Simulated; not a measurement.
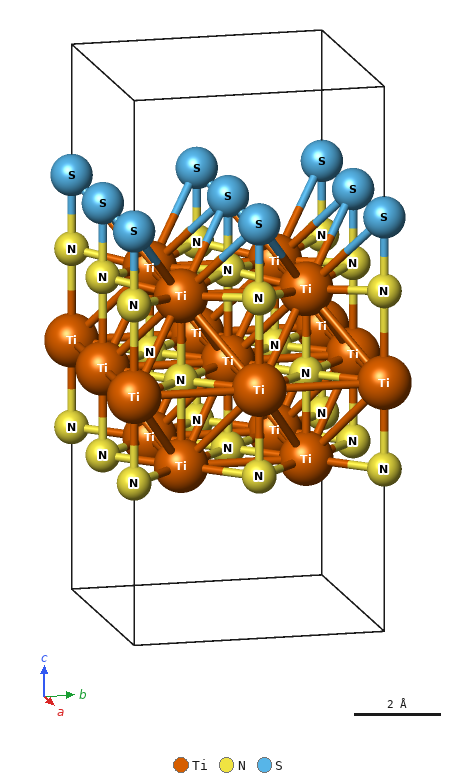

The starting structure (ball-and-stick view of the 2 × 2 repeat of the cell, with the vacuum cut short, seen slightly off an axis). An atom can appear more than once, as a periodic image.

Geometry relaxation of Ti3SN3 (part 1 of 2)

Ti3SN3 (slab, 7 atoms in the cell), computed with DFT PBE, scalar-relativistic, plane waves, PAW, PAW set soft_1, no spin polarisation.

The structure derives from an entry of the Crystallography Open Database. The input holds or restrains some coordinates. Forces given for the steps count only the free coordinates.

## Input
```yaml
crystal:
  lattice:
    - [3.0028555063, 0.0, 0.0]
    - [0.0, 3.0028555063, 0.0]
    - [0.0, 0.0, 19.7584944394]
  atoms:
    - { symbol: Ti, position: [0.5, 0.5, 0.2024445745] }
    - { symbol: "N", position: [0.0, 0.0, 0.2024445745] }
    - { symbol: Ti, position: [0.0, 0.0, 0.3072496205] }
    - { symbol: "N", position: [0.5, 0.5, 0.3055678855] }
    - { symbol: Ti, position: [0.5, 0.5, 0.4076776406] }
    - { symbol: "N", position: [0.0, 0.0, 0.4179718482] }
    - { symbol: S, position: [0.0, 0.0, 0.507047461] }
basis:
  ecutwfc: 420
kpoints:
  mp_grid: { grid: [9, 9, 1] }
hamiltonian:
  xc: pbe
  pseudopotentials: { kind: paw, paw: { folder: soft_1 } }
scf:
  occupations: { method: gaussian, width: 0.1 }
output:
  forces: true
  eigenvalues: true
relax:
  adjacent_minimum: "off"
  f_tol: 0.025
  max_steps: 16
  constraints: [{ sites: [0, 1, 2, 3, 4, 5] }, { sites: [6], fix: xy }]
efield:
  axis: 3
  dipole_correction: true
  ramp_width: 0.04
```

Hardware: 2 threads of Intel Xeon (Granite Rapids), 64 GiB of memory available, shared host.

Launch command:
```bash
dft run input.yaml --threads 2 --pin off --max-ram 6144MiB --backend cpu --events-out ev --progress --plain --runs-dir out
```

## What the program printed
```
Engine: dft, x86_64-unknown-linux-gnu
Pseudopotentials: kind: paw
Pseudopotential: Ti, paw, valence charge 12, recommended cutoff 420 eV (normal), [file]
Pseudopotential: N, paw, valence charge 5, recommended cutoff 420 eV (normal), [file]
Pseudopotential: S, paw, valence charge 6, recommended cutoff 420 eV (normal), [file]
Functional definition: PBE
  parameter kappa = 0.804
  parameter beta = 0.06672455060314922
  exchange = pbe_x(kappa = kappa, mu = beta*pi^2/3)
  correlation = pbe_c(beta = beta)
Crystal: 7 atoms, lattice volume = 178.165 Å³
Basis set: ecut = 420 eV, 3379 PW (Γ), exchange–correlation on 48×48×270 points (8 copies of the dense FFT grid, shifted against one another)
Bands: 36, of which v1, the nominal top of the filled ones, is band 29 counted from 1 (28 counted from 0)
Symmetry: 8 space group operations
Space group: P4mm (ITA 99), of the structure as read, at distance tolerance 5.6e-5 Å
k-points: 15 of 81
Non-local potential: Ti, projectors of the file, l = 0: 3, l = 1: 2, l = 2: 3, l = 3: 1
Non-local potential: N, projectors of the file, l = 0: 2, l = 1: 2, l = 2: 1
Non-local potential: S, projectors of the file, l = 0: 2, l = 1: 2, l = 2: 1
PAW form: soft (Blöchl's): semilocal exchange-correlation on the pseudo side does not see the compensation charge
PAW one-centre angular grid: Ti, 590 points (default); XC on 64 Gauss nodes
PAW one-centre angular grid: N, 110 points (default); XC on 64 Gauss nodes
PAW one-centre angular grid: S, 110 points (default); XC on 64 Gauss nodes
Initial density: superposition of atomic densities (neutral atoms: chi_scale 0, normalization atom)
Initial wavefunctions: pseudopotential atomic-orbital guess
Functional: x = pbe(κ = 0.804, μ = 0.2195149727645171), c = pbe(β = 0.06672455060314922)
SCF iter   1: F=—  HF=-9569.709326 eV  |F-HF|=—  |Δ(HF+E_count)|=         —  Δρ=1.14e-1  dr2=6.84e1  ethr=3.10e-3  p=-0.000 e·Å  D=-2.77e-7 V/Å  ΔV_dip=0.00 eV  dr2_dipole=6.93e0  V_vac-E_F(+/−)=7.38/7.38 eV  ⟨swp⟩=8.5  Hψ=2934  notcnv=0
efield: sawtooth ramp at fractional position 0.8347 (placed from the atoms, in the widest stretch of the axis that holds none; the zero of the levels goes with the place), width 0.0400; the density the first Hamiltonian is built on has a dipole p = -0.000 e·Å; the dipole correction subtracts the counter field D = -2.77e-7 V/Å, which shifts the + side's vacuum level by +0.00 eV against the − side's; the planar-averaged density in the ramp window peaks in size at 6.5e-7 e/Å³
preconditioner: auto → LDOS  [metal: Δε(μ)=0.099 eV  Ē_g=10.157 eV  σ=0.100 eV  W_gap=0.46  n_scr=34 (ndim 8)  ℏωp=16.0 eV  f_vac=0.510  D(μ)=3.74/eV (n_scr^D=12)  β→1.0]
SCF iter   2: F=—  HF=-9564.881335 eV  |F-HF|=—  |Δ(HF+E_count)|=    4.83e0  Δρ=1.12e-1  dr2=5.33e1  ethr=3.10e-3  p=-0.163 e·Å  D=-1.65e-1 V/Å  ΔV_dip=3.26 eV  dr2_dipole=1.83e1  V_vac-E_F(+/−)=3.18/-0.08 eV  ⟨swp⟩=9.7  Hψ=2459  notcnv=0  defer=25
SCF iter   3: F=—  HF=-9560.740641 eV  |F-HF|=—  |Δ(HF+E_count)|=    4.14e0  Δρ=2.72e-2  dr2=3.06e0  ethr=3.10e-3  p=-0.028 e·Å  D=-2.86e-2 V/Å  ΔV_dip=0.57 eV  dr2_dipole=1.01e0  V_vac-E_F(+/−)=4.18/3.67 eV  ⟨swp⟩=6.9  Hψ=1755  notcnv=0  defer=25
SCF iter   4: F=—  HF=-9560.464509 eV  |F-HF|=—  |Δ(HF+E_count)|=   2.76e-1  Δρ=9.00e-3  dr2=7.13e-1  ethr=3.10e-3  p=0.024 e·Å  D=2.45e-2 V/Å  ΔV_dip=-0.48 eV  dr2_dipole=3.17e-1  V_vac-E_F(+/−)=3.95/4.45 eV  ⟨swp⟩=2.9  Hψ=1033  notcnv=0  defer=24
SCF iter   5: F=—  HF=-9560.410166 eV  |F-HF|=—  |Δ(HF+E_count)|=   5.43e-2  Δρ=4.72e-3  dr2=2.08e-1  ethr=1.25e-3  p=0.005 e·Å  D=5.48e-3 V/Å  ΔV_dip=-0.11 eV  dr2_dipole=1.13e-1  V_vac-E_F(+/−)=3.81/3.92 eV  ⟨swp⟩=2.5  Hψ=763  notcnv=0  defer=23
SCF iter   6: F=—  HF=-9560.388942 eV  |F-HF|=—  |Δ(HF+E_count)|=   2.12e-2  Δρ=1.53e-3  dr2=9.52e-3  ethr=3.65e-4  p=-0.025 e·Å  D=-2.50e-2 V/Å  ΔV_dip=0.49 eV  dr2_dipole=1.77e-3  V_vac-E_F(+/−)=3.63/3.13 eV  ⟨swp⟩=2.9  Hψ=849  notcnv=0  defer=21
SCF iter   7: F=—  HF=-9560.387555 eV  |F-HF|=—  |Δ(HF+E_count)|=   1.39e-3  Δρ=6.45e-4  dr2=2.25e-3  ethr=1.67e-5  p=-0.043 e·Å  D=-4.33e-2 V/Å  ΔV_dip=0.85 eV  dr2_dipole=1.26e-4  V_vac-E_F(+/−)=3.62/2.76 eV  ⟨swp⟩=3.3  Hψ=926  notcnv=0  defer=21
SCF iter   8: F=—  HF=-9560.387328 eV  |F-HF|=—  |Δ(HF+E_count)|=   2.26e-4  Δρ=1.40e-4  dr2=1.70e-4  ethr=3.95e-6  p=-0.048 e·Å  D=-4.87e-2 V/Å  ΔV_dip=0.96 eV  dr2_dipole=8.73e-5  V_vac-E_F(+/−)=3.62/2.66 eV  ⟨swp⟩=2.1  Hψ=724  notcnv=0  defer=21
SCF iter   9: F=—  HF=-9560.387337 eV  |F-HF|=—  |Δ(HF+E_count)|=   8.82e-6  Δρ=6.90e-5  dr2=4.20e-5  ethr=2.98e-7  p=-0.050 e·Å  D=-5.08e-2 V/Å  ΔV_dip=1.00 eV  dr2_dipole=2.90e-5  V_vac-E_F(+/−)=3.63/2.62 eV  ⟨swp⟩=2.7  Hψ=800  notcnv=0  defer=21
SCF iter  10: F=-9560.387340 eV  HF=-9560.387341 eV  |F-HF|=9.13e-7  |Δ(HF+E_count)|=   3.93e-6  Δρ=1.87e-5  dr2=2.29e-6  ethr=2.74e-8  p=-0.051 e·Å  D=-5.17e-2 V/Å  ΔV_dip=1.02 eV  dr2_dipole=2.88e-8  V_vac-E_F(+/−)=3.63/2.61 eV  ⟨swp⟩=18.3  Hψ=3407  notcnv=0
WARN: efield: at this solve's end the planar-averaged density reaches 1.25e-5 e/Å³ inside the ramp window [0.7841, 0.9254] (bound 1e-5 e/Å³); the window's nearer edge stands 5.47 Å from this solve's nearest atom along the axis. Its work functions, free energy, forces, stress, dipole, levels and responses can be off, and this figure does not tell by how much. A short vacuum, a low `basis.ecutwfc` or `basis.ecutrho_ratio` and negative occupations (`scf.occupations.method`) can put density there. See the manual's quickstart, § The vacuum guard
SCF 1 converged in 10 iterations: F = -9560.387340 eV  dr2 = 2.29e-6
  greatest PAW one-centre occupation: 0.999 electrons in one spin orbital (limit 2), on the Ti atom at site 0 (counted from 0), in its partial waves of l = 0
relax step   1: F+E_penalty+E_count = -9560.38734015 eV  Δ(F+E_penalty+E_count) = +0.000e0 eV  max|allowed force component| = 1.861e-1 eV/Å  Δτ_max = 0.0000 Å  (10 SCF iters, dr2 threshold 1.56e-5 eV, accepted)
Initial density: handed on by an earlier stage of this run
Initial wavefunctions: those handed on with the density
iter 1 solved again at ethr=6.64e-7 eV; its pass at ethr=3.10e-3 eV (dr2=3.78e-4 eV) is discarded
SCF iter   1: F=—  HF=-9560.387896 eV  |F-HF|=—  |Δ(HF+E_count)|=         —  Δρ=2.03e-4  dr2=3.67e-4  ethr=6.64e-7  p=-0.051 e·Å  D=-5.17e-2 V/Å  ΔV_dip=1.02 eV  dr2_dipole=1.95e-4  V_vac-E_F(+/−)=3.63/2.60 eV  ⟨swp⟩=2.1  Hψ=1633  notcnv=0
efield: sawtooth ramp at fractional position 0.8347 (handed on by an earlier solve), width 0.0400; the density the first Hamiltonian is built on has a dipole p = -0.051 e·Å; the dipole correction subtracts the counter field D = -5.17e-2 V/Å, which shifts the + side's vacuum level by +1.02 eV against the − side's; the planar-averaged density in the ramp window peaks in size at 1.3e-5 e/Å³
preconditioner: auto → LDOS  [metal: Δε(μ)=0.045 eV  Ē_g=8.412 eV  σ=0.100 eV  W_gap=0.25  n_scr=34 (ndim 8)  ℏωp=16.0 eV  f_vac=0.533  D(μ)=4.01/eV (n_scr^D=12)  β→1.0]
SCF iter   2: F=—  HF=-9560.387920 eV  |F-HF|=—  |Δ(HF+E_count)|=   2.42e-5  Δρ=9.41e-5  dr2=2.21e-5  ethr=6.43e-7  p=-0.051 e·Å  D=-5.15e-2 V/Å  ΔV_dip=1.02 eV  dr2_dipole=3.88e-7  V_vac-E_F(+/−)=3.62/2.60 eV  ⟨swp⟩=2.0  Hψ=727  notcnv=0
SCF iter   3: F=—  HF=-9560.387917 eV  |F-HF|=—  |Δ(HF+E_count)|=   3.02e-6  Δρ=4.72e-5  dr2=1.00e-5  ethr=3.80e-9  p=-0.051 e·Å  D=-5.16e-2 V/Å  ΔV_dip=1.02 eV  dr2_dipole=2.45e-6  V_vac-E_F(+/−)=3.62/2.60 eV  ⟨swp⟩=11.9  Hψ=3020  notcnv=0
SCF iter   4: F=-9560.387915 eV  HF=-9560.387916 eV  |F-HF|=3.65e-7  |Δ(HF+E_count)|=   1.83e-6  Δρ=7.41e-6  dr2=2.99e-7  ethr=3.80e-9  p=-0.051 e·Å  D=-5.15e-2 V/Å  ΔV_dip=1.02 eV  dr2_dipole=1.55e-7  V_vac-E_F(+/−)=3.62/2.60 eV  ⟨swp⟩=6.0  Hψ=2542  notcnv=0
WARN: efield: at this solve's end the planar-averaged density reaches 1.25e-5 e/Å³ inside the ramp window [0.7841, 0.9254] (bound 1e-5 e/Å³); the window's nearer edge stands 5.47 Å from this solve's nearest atom along the axis. Its work functions, free energy, forces, stress, dipole, levels and responses can be off, and this figure does not tell by how much. A short vacuum, a low `basis.ecutwfc` or `basis.ecutrho_ratio` and negative occupations (`scf.occupations.method`) can put density there. See the manual's quickstart, § The vacuum guard
SCF 2 converged in 4 iterations: F = -9560.387915 eV  dr2 = 2.99e-7
relax step   2: F+E_penalty+E_count = -9560.38791515 eV  Δ(F+E_penalty+E_count) = -5.750e-4 eV  max|allowed force component| = 1.343e-1 eV/Å  Δτ_max = 0.0036 Å  (4 SCF iters, dr2 threshold 2.16e-6 eV, accepted)
SCF iter   1: F=—  HF=-9560.388515 eV  |F-HF|=—  |Δ(HF+E_count)|=         —  Δρ=5.09e-4  dr2=2.21e-3  ethr=4.26e-5  p=-0.051 e·Å  D=-5.15e-2 V/Å  ΔV_dip=1.02 eV  dr2_dipole=1.27e-3  V_vac-E_F(+/−)=3.61/2.60 eV  ⟨swp⟩=2.2  Hψ=1010  notcnv=0  defer=2
efield: sawtooth ramp at fractional position 0.8347 (handed on by an earlier solve), width 0.0400; the density the first Hamiltonian is built on has a dipole p = -0.051 e·Å; the dipole correction subtracts the counter field D = -5.15e-2 V/Å, which shifts the + side's vacuum level by +1.02 eV against the − side's; the planar-averaged density in the ramp window peaks in size at 1.3e-5 e/Å³
preconditioner: auto → LDOS  [metal: Δε(μ)=0.043 eV  Ē_g=8.424 eV  σ=0.100 eV  W_gap=0.23  n_scr=34 (ndim 8)  ℏωp=16.0 eV  f_vac=0.533  D(μ)=4.06/eV (n_scr^D=12)  β→1.0]
SCF iter   2: F=—  HF=-9560.388426 eV  |F-HF|=—  |Δ(HF+E_count)|=   8.91e-5  Δρ=2.26e-4  dr2=1.24e-4  ethr=3.88e-6  p=-0.050 e·Å  D=-5.06e-2 V/Å  ΔV_dip=1.00 eV  dr2_dipole=3.44e-6  V_vac-E_F(+/−)=3.60/2.60 eV  ⟨swp⟩=2.0  Hψ=908  notcnv=0  defer=2
SCF iter   3: F=—  HF=-9560.388522 eV  |F-HF|=—  |Δ(HF+E_count)|=   9.61e-5  Δρ=1.06e-4  dr2=4.81e-5  ethr=2.17e-7  p=-0.050 e·Å  D=-5.06e-2 V/Å  ΔV_dip=1.00 eV  dr2_dipole=1.40e-5  V_vac-E_F(+/−)=3.60/2.60 eV  ⟨swp⟩=3.0  Hψ=915  notcnv=0  defer=2
SCF iter   4: F=—  HF=-9560.388512 eV  |F-HF|=—  |Δ(HF+E_count)|=   9.54e-6  Δρ=1.52e-5  dr2=1.15e-6  ethr=8.43e-8  p=-0.050 e·Å  D=-5.04e-2 V/Å  ΔV_dip=1.00 eV  dr2_dipole=9.98e-7  V_vac-E_F(+/−)=3.60/2.60 eV  ⟨swp⟩=2.1  Hψ=738  notcnv=0  defer=2
SCF iter   5: F=-9560.388512 eV  HF=-9560.388512 eV  |F-HF|=2.73e-7  |Δ(HF+E_count)|=   5.24e-8  Δρ=6.35e-6  dr2=2.08e-7  ethr=1.98e-9  p=-0.050 e·Å  D=-5.03e-2 V/Å  ΔV_dip=0.99 eV  dr2_dipole=1.32e-7  V_vac-E_F(+/−)=3.59/2.60 eV  ⟨swp⟩=11.6  Hψ=2622  notcnv=0
WARN: efield: at this solve's end the planar-averaged density reaches 1.25e-5 e/Å³ inside the ramp window [0.7841, 0.9254] (bound 1e-5 e/Å³); the window's nearer edge stands 5.47 Å from this solve's nearest atom along the axis. Its work functions, free energy, forces, stress, dipole, levels and responses can be off, and this figure does not tell by how much. A short vacuum, a low `basis.ecutwfc` or `basis.ecutrho_ratio` and negative occupations (`scf.occupations.method`) can put density there. See the manual's quickstart, § The vacuum guard
SCF 3 converged in 5 iterations: F = -9560.388512 eV  dr2 = 2.08e-7
relax step   3: F+E_penalty+E_count = -9560.38851191 eV  Δ(F+E_penalty+E_count) = -5.968e-4 eV  max|allowed force component| = 6.241e-3 eV/Å  Δτ_max = 0.0092 Å  (5 SCF iters, dr2 threshold 1.13e-6 eV, accepted)
iter 1 solved again at ethr=3.86e-10 eV; its pass at ethr=3.10e-3 eV (dr2=2.20e-7 eV) is discarded
```

Time and hardware: the PBE relaxation behind this (7 atoms in its input) took 11 s of wall time on 2 threads of Intel Xeon 6975P-C (Granite Rapids). The machine was shared, so the time is rough. The program was a development build.
